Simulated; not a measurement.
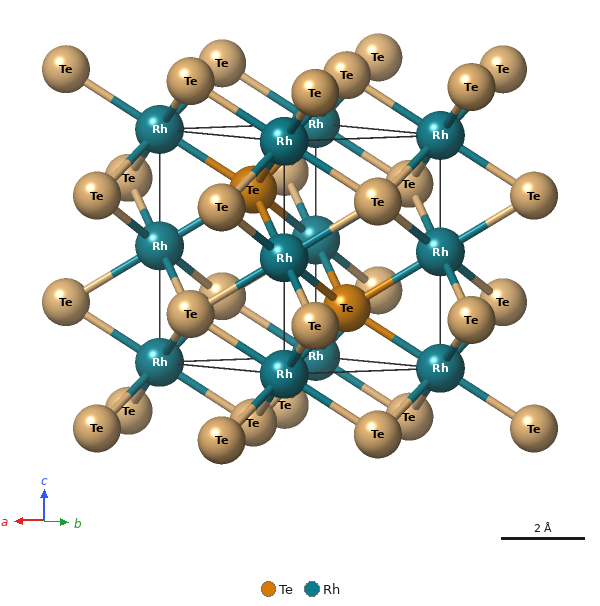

The structure as given in the input (ball-and-stick view of the cell of the calculation, seen at an oblique angle; neighbours outside the cell are drawn fainter). An atom can appear more than once, as a periodic image.

# Run report: RhTe, single-point calculation

System: RhTe (P6₃/mmc, 4 atoms in the cell).
Method: DFT, LDA, plane waves, PAW, no spin polarisation.

The structure derives from an entry of the Crystallography Open Database.

### What the program printed
```
scf.n_extra_bands = 16 over 33 filled bands (N_el = 66.0): the run solves 49 bands
Engine: dft, aarch64-unknown-linux-gnu
Pseudopotentials: kind: paw
Pseudopotential: Te, paw, valence charge 16, recommended cutoff 420 eV (normal), Te.paw
Pseudopotential: Rh, paw, valence charge 17, recommended cutoff 420 eV (normal), Rh.paw
Functional definition: SPW92
  exchange = slater_x
  correlation = pw_c
Crystal: 4 atoms, lattice volume = 78.036 Å³
Basis set: ecut = 420 eV, 1543 PW (Γ)
Bands: 49, of which v1, the nominal top of the filled ones, is band 33 counted from 1 (32 counted from 0)
Symmetry: 24 space group operations
Space group: P63/mmc (ITA 194), of the structure as read, at distance tolerance 4.3e-5 Å
k-points: 30 of 256
Non-local potential: Te, projectors of the file, l = 0: 2, l = 1: 2, l = 2: 2, l = 3: 2
Non-local potential: Rh, projectors of the file, l = 0: 3, l = 1: 2, l = 2: 2, l = 3: 1
PAW form: soft (Blöchl's): semilocal exchange-correlation on the pseudo side does not see the compensation charge
PAW frozen core: Te, regenerated for the run's functional, and the local potential with it (the file was generated under x = pbe(κ = 0.804, μ = 0.2195149727645171), c = pbe(β = 0.06672455060314922))
PAW frozen core: Rh, regenerated for the run's functional, and the local potential with it (the file was generated under x = pbe(κ = 0.804, μ = 0.2195149727645171), c = pbe(β = 0.06672455060314922))
PAW one-centre angular grid: Te, 590 points (default); XC on 64 Gauss nodes
PAW one-centre angular grid: Rh, 590 points (default); XC on 64 Gauss nodes
Initial density: superposition of atomic densities (neutral atoms: chi_scale 0, normalization atom), corrected by the library's trained network
Initial wavefunctions: pseudopotential atomic-orbital guess
Functional: x = slater, c = lda
SCF iter   1: F=—  HF=-26212.952060 eV  |F-HF|=—  |Δ(HF+E_count)|=         —  Δρ=9.53e-3  dr2=6.27e-2  ethr=1.77e-3  ⟨swp⟩=6.1  Hψ=6138  notcnv=0  defer=132
preconditioner: auto → LDOS  [metal: Δε(μ)=0.049 eV  Ē_g=12.464 eV  σ=0.050 eV  W_gap=0.49  n_scr=22 (ndim 8)  ℏωp=23.0 eV  f_vac=0.010  D(μ)=3.35/eV (n_scr^D=22)  β→1.0]
SCF iter   2: F=—  HF=-26212.941530 eV  |F-HF|=—  |Δ(HF+E_count)|=   1.05e-2  Δρ=3.77e-3  dr2=7.26e-3  ethr=9.49e-5  ⟨swp⟩=3.0  Hψ=2822  notcnv=0  defer=301
SCF iter   3: F=—  HF=-26212.938498 eV  |F-HF|=—  |Δ(HF+E_count)|=   3.03e-3  Δρ=1.60e-3  dr2=1.74e-3  ethr=1.10e-5  ⟨swp⟩=2.0  Hψ=2336  notcnv=0  defer=301
SCF iter   4: F=—  HF=-26212.938105 eV  |F-HF|=—  |Δ(HF+E_count)|=   3.93e-4  Δρ=3.67e-4  dr2=8.60e-5  ethr=2.63e-6  ⟨swp⟩=2.0  Hψ=1415  notcnv=0  defer=301
SCF iter   5: F=—  HF=-26212.938068 eV  |F-HF|=—  |Δ(HF+E_count)|=   3.68e-5  Δρ=6.72e-5  dr2=3.72e-6  ethr=1.30e-7  ⟨swp⟩=2.0  Hψ=1910  notcnv=0  defer=301
SCF iter   6: F=-26212.938068 eV  HF=-26212.938068 eV  |F-HF|=3.50e-8  |Δ(HF+E_count)|=   7.82e-7  Δρ=7.47e-6  dr2=4.21e-8  ethr=1.52e-10  ⟨swp⟩=4.0  Hψ=5247  notcnv=0
SCF 1 converged in 6 iterations: F = -26212.938068 eV  dr2 = 4.21e-8
  greatest PAW one-centre occupation: 1.000 electrons in one spin orbital (limit 2), on the Rh atom at site 3 (counted from 0), in its partial waves of l = 0
SCF converged after 6 iterations
Free energy (F): -26212.938068 eV
Harris-Foulkes:  -26212.938068 eV  (|F-HF|=3.50e-8)
Internal energy: -26212.933968 eV  (E = F + TS)
E sigma→0 (E₀):  -26212.936018 eV
Entropy (-TS):   -0.004100 eV (-1.025 meV/atom)
Fermi energy:    16.317069 eV
--- Per-component energies (eV) ---
  E_band       = -674.250750
  E_kinetic    = 1522.368466
  E_local      = -5827.866512  (includes V_loc(G=0)·N_el)
  E_nonlocal   = 118.584669
  E_hartree    = 2802.565310
  E_xc         = -691.653148
  E_vxc        = -769.814774  (∫ρ·V_xc dr)
  E_paw        = -15953.878806  (= ΣΔE_a)
  E_vpaw       = -1322.669420  (= ΣTr[D̂ρ^β])
  E_aug_tail   = -0.000021  (compensation charges beyond the density's cutoff)
  E_ewald      = -8185.656211
  E_core_change = 2.602287  (= ΣΔE_core)
  E_smearing   = -0.004100  (= −TS)
  E_closure    = -0.000000  (closes the sum)
  Σ components = -26212.938068   (vs F -26212.938068, Δ=0.00e0)
--- Forces (eV/Å), atoms counted from 1 ---
  atom   1  Te    -0.00000000    -0.00000000     0.00000000
  atom   2  Te     0.00000000     0.00000000     0.00000000
  atom   3  Rh    -0.00000000     0.00000000     0.00000000
  atom   4  Rh    -0.00000000     0.00000000     0.00000000
  max |Σ_I F_I| component: 1.16e-18 eV/Å
--- Stress (GPa, compression-positive) ---
       -3.005253      -0.000000       0.000000
       -0.000000      -3.005253       0.000000
        0.000000       0.000000      -3.997257
  P = ⅓ Tr σ = -3.3359 GPa (-33.359 kbar)
```

This output came from the following input.

### Input file
```yaml
crystal:
  lattice:
    - [3.989999557559, 0.0, 0.0]
    - [-1.99499977878, 3.455440977935, 0.0]
    - [0.0, 0.0, 5.6600002083]
  atoms:
    - { symbol: Te, position: [0.3333333333333, 0.6666666666667, 0.25] }
    - { symbol: Te, position: [0.6666666666667, 0.3333333333333, 0.75] }
    - { symbol: Rh, position: [0.0, 0.0, 0.0] }
    - { symbol: Rh, position: [0.0, 0.0, 0.5] }
basis:
  ecutwfc: 420
  ecutrho_ratio: 9
kpoints:
  mp_grid: { grid: [8, 8, 4] }
hamiltonian:
  xc: lda
scf:
  occupations: { method: gaussian, width: 0.05 }
  n_extra_bands: 16
output:
  forces: true
  stress: true
```

Run as:
```bash
dft run input.yaml --threads 4 --pin off --max-ram 8192MiB --backend cpu --events-out ev --progress --plain --runs-dir out
```

### Results in brief

| quantity | value |
| --- | --- |
| outcome | converged |
| space group (tolerance 0.01 Å) | P6₃/mmc (194) |
| electrons treated | 66 |
| free energy | −26212.9381 eV |
| Fermi energy | 16.317 eV |
| pressure | −3.34 GPa |
| largest force (length of the vector) | under 0.001 eV/Å |
| hardware | 4 threads of Arm Neoverse V2, 24 GiB of memory available, shared host |
| wall time | 1.2 s (CPU time 4.3 s) |
| peak memory | 0.48 GiB |

### Remarks

Settings chosen away from the usual ones: scf.n_extra_bands = 16, hamiltonian.xc = "lda", basis.ecutrho_ratio = 9.
